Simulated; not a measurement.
# ClFH₄N₂Si: one molecule under many settings, part 2 of 2

Gaussian basis; the settings change from run to run.

### 9 wPBEh/def2-TZVPD

Set apart from the defaults: coordinates scaled by 0.96, a point charge of 1.00 e beside it, high accuracy.

in.yaml reads:

```yaml
crystal:
  periodic: [false, false, false]
  atoms:
    - {symbol: N, position_ang: [-1.059301, 0.492061, -0.770302]}
    - {symbol: Si, position_ang: [0.397172, -0.007558, -0.265072]}
    - {symbol: N, position_ang: [0.267033, -0.650782, 1.212407]}
    - {symbol: F, position_ang: [0.884810, -0.942971, -1.372036]}
    - {symbol: Cl, position_ang: [1.814713, 1.354653, -0.121924]}
    - {symbol: H, position_ang: [-1.589530, 1.086398, -0.223813]}
    - {symbol: H, position_ang: [-1.235943, 0.609125, -1.713124]}
    - {symbol: H, position_ang: [-0.406959, -1.313022, 1.412991]}
    - {symbol: H, position_ang: [1.012774, -0.672350, 1.824459]}
basis:
  gaussian: {orbitals: def2-TZVPD, point_charges: [{charge: 1.00, position_ang: [6.095, 0.761, 0.236]}]}
hamiltonian: {xc: {name: wPBEh}}
accuracy: high
output: {forces: true}
```

Launch:

```console
> dft run in.yaml --threads 4 --pin off --events-out ev --progress --plain --max-ram 10444MiB
```

What it wrote (excerpt; [...] marks lines left out):

```text
Functional definition: wPBEh
  name "wPBEh"
  cite "Heyd, Scuseria & Ernzerhof, J. Chem. Phys. 118, 8207 (2003) doi:10.1063/1.1564060"
  cite "Krukau, Vydrov, Izmaylov & Scuseria, J. Chem. Phys. 125, 224106 (2006) doi:10.1063/1.2404663"
  cite "Heyd & Scuseria, J. Chem. Phys. 120, 7274 (2004) doi:10.1063/1.1668634"
  cite "Ernzerhof & Perdew, J. Chem. Phys. 109, 3313 (1998) doi:10.1063/1.476928"
  cite "Perdew, Burke & Ernzerhof, Phys. Rev. Lett. 77, 3865 (1996) doi:10.1103/PhysRevLett.77.3865"
  parent pbe
[...]
3844 factors; integrals over basis functions are off by at most 3.8e-9 eV
159 factors; integrals over basis functions are off by at most 1.2e-9 eV
[...]
mean field -26158.89398612 eV, -961.3216228546 hartree, gradient 4.8e-8 eV, S^2 0.000000; 0 other end points of the search recorded, 0 dependent functions left out
[...]
reference -26158.89399159 eV, -961.3216230557 hartree; 29, 29 occupied and 210, 210 virtual orbitals, 3844 factors
Total energy: -26158.89399159 eV, -961.3216230557 hartree
Atom 0 at    -1.059301     0.492061    -0.770302 Å, force    -0.418423    -0.436524     0.059748 eV/Å
Atom 1 at     0.397172    -0.007558    -0.265072 Å, force    -0.583429     0.091363     0.138988 eV/Å
Atom 2 at     0.267033    -0.650782     1.212407 Å, force    -0.025891     0.367462     0.565339 eV/Å
Atom 3 at     0.884810    -0.942971    -1.372036 Å, force     1.123133    -1.715757    -2.048890 eV/Å
Atom 4 at     1.814713     1.354653    -0.121924 Å, force     1.970420     1.720542     0.184997 eV/Å
Atom 5 at    -1.589530     1.086398    -0.223813 Å, force    -1.339121     1.256058     1.187644 eV/Å
Atom 6 at    -1.235943     0.609125    -1.713124 Å, force    -0.546485     0.212270    -2.099319 eV/Å
Atom 7 at    -0.406959    -1.313022     1.412991 Å, force    -1.552205    -1.439591     0.544745 eV/Å
Atom 8 at     1.012774    -0.672350     1.824459 Å, force     1.511314    -0.072025     1.507062 eV/Å
Dipole moment:    -0.687000    -0.067085     0.226825 e Å
```

It took 14 s on 4 threads of INTEL XEON PLATINUM 8581C at 2.10GHz, shared host; peak memory 1.7 GiB.

Largest force 2.899 eV/Å, dipole 3.49 D.

### 10 PBE0-DH/pcseg-2

Set apart from the defaults: charge -1, multiplicity 2.

in.yaml reads:

```yaml
crystal:
  periodic: [false, false, false]
  atoms:
    - {symbol: N, position_ang: [-1.103438, 0.512564, -0.802398]}
    - {symbol: Si, position_ang: [0.413721, -0.007873, -0.276117]}
    - {symbol: N, position_ang: [0.278159, -0.677898, 1.262924]}
    - {symbol: F, position_ang: [0.921677, -0.982262, -1.429205]}
    - {symbol: Cl, position_ang: [1.890326, 1.411096, -0.127004]}
    - {symbol: H, position_ang: [-1.655760, 1.131665, -0.233138]}
    - {symbol: H, position_ang: [-1.287441, 0.634505, -1.784505]}
    - {symbol: H, position_ang: [-0.423915, -1.367732, 1.471865]}
    - {symbol: H, position_ang: [1.054973, -0.700365, 1.900478]}
basis:
  gaussian: {orbitals: pcseg-2}
total_charge: -1
magnetization: {spin_polarized: true, initial_magnetization: 1}
hamiltonian: {xc: {name: PBE0-DH}}
output: {forces: true}
```

Same command.

What it wrote (excerpt; [...] marks lines left out):

```text
Functional definition: PBE0-DH
  name "PBE0-DH"
  cite "Brémond & Adamo, J. Chem. Phys. 135, 024106 (2011) doi:10.1063/1.3604569"
  cite "Perdew, Burke & Ernzerhof, Phys. Rev. Lett. 77, 3865 (1996) doi:10.1103/PhysRevLett.77.3865"
[...]
1300 factors; integrals over basis functions are off by at most 1.1e-3 eV
[...]
a density is far from that of the atoms, so the factors are made again for it
1352 factors; integrals over basis functions are off by at most 1.0e-3 eV
[...]
mean field -26151.20788884 eV, -961.0391639894 hartree, gradient 5.1e-6 eV, S^2 0.750719; 7 other end points of the search recorded, 0 dependent functions left out
13 core orbitals not correlated: weight in the atoms' cores, before any rotation towards them, 1.000 or more for the frozen orbitals, at most 0.000 for the correlated occupied ones
[...]
Total energy: -26155.24531543 eV, -961.1875366800 hartree
Atom 0 at    -1.103438     0.512564    -0.802398 Å, force     0.394108    -0.185706    -0.040627 eV/Å
Atom 1 at     0.413721    -0.007873    -0.276117 Å, force    -1.043577    -0.406750     0.289357 eV/Å
Atom 2 at     0.278159    -0.677898     1.262924 Å, force     0.295730     0.278173    -0.275067 eV/Å
Atom 3 at     0.921677    -0.982262    -1.429205 Å, force     0.251761     0.001731    -0.143016 eV/Å
Atom 4 at     1.890326     1.411096    -0.127004 Å, force     0.446698     0.293614    -0.040943 eV/Å
Atom 5 at    -1.655760     1.131665    -0.233138 Å, force    -0.193246     0.126020     0.214103 eV/Å
Atom 6 at    -1.287441     0.634505    -1.784505 Å, force    -0.099260     0.093566    -0.305407 eV/Å
Atom 7 at    -0.423915    -1.367732     1.471865 Å, force    -0.251296    -0.125467     0.051510 eV/Å
Atom 8 at     1.054973    -0.700365     1.900478 Å, force     0.199083    -0.075181     0.250091 eV/Å
Dipole moment:     0.702672     0.212146    -0.269730 e Å
```

It took 29 s on 4 threads of INTEL XEON PLATINUM 8581C at 2.10GHz, shared host; peak memory 1.1 GiB.

Largest force 1.157 eV/Å, ⟨S²⟩ 0.751.

### 11 All runs side by side

| level | charge | multiplicity | geometry | functions | energy (eV) | time |
| --- | --- | --- | --- | --- | --- | --- |
| r2SCAN/cc-pVDZ | 0 | 1 | shaken | 98 | -26161.331 | 1.4 s |
| RPBE/6-31++G** | 0 | 1 | shaken | 127 | -26154.635 | 0.75 s |
| PBE0-DH/6-31G | 0 | 1 | shaken | 61 | -26141.984 | 1.5 s |
| BCCD(T)/6-31G* | 1 | 2 | relaxed | 91 | -26113.241 | 91 s |
| BLYP/STO-3G | 0 | 3 | shaken | 37 | -25845.428 | 2.8 s |
| B3LYP5/6-31++G** | 0 | 1 | relaxed | 127 | -26161.983 | 0.55 s |
| HSE06/def2-TZVPD | 1 | 2 | relaxed, point charge | 239 | -26145.715 | 16 s |
| wPBEh/def2-TZVPD | 0 | 1 | scaled, point charge | 239 | -26158.894 | 14 s |
| PBE0-DH/pcseg-2 | -1 | 2 | relaxed | 214 | -26155.245 | 29 s |

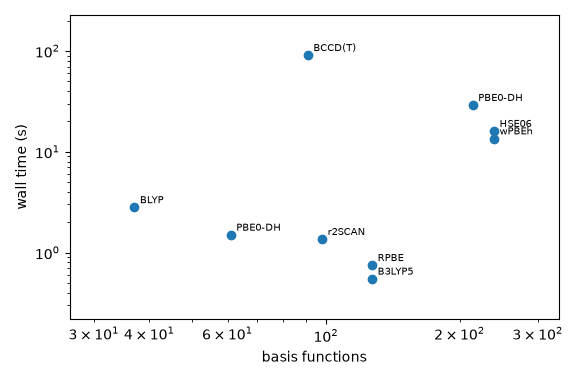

Wall time against the number of basis functions (shared host).

### 12 Results

The summary covers parts 1 to 2.

| quantity | value |
| --- | --- |
| runs | 9 |
| quickest | B3LYP5/6-31++G**, 0.55 s |
| slowest | BCCD(T)/6-31G*, 91 s |

In words: The runs differ in state or geometry as well as level, so their energies can't be set against each other. Run time spans a factor of 165, from B3LYP5/6-31++G** to BCCD(T)/6-31G*. The jobs differ in tasks and options as well as level.

Hardware for the timed runs behind this: 4 threads of Intel Xeon Platinum 8581C. The machines were shared, and the program was a development build.
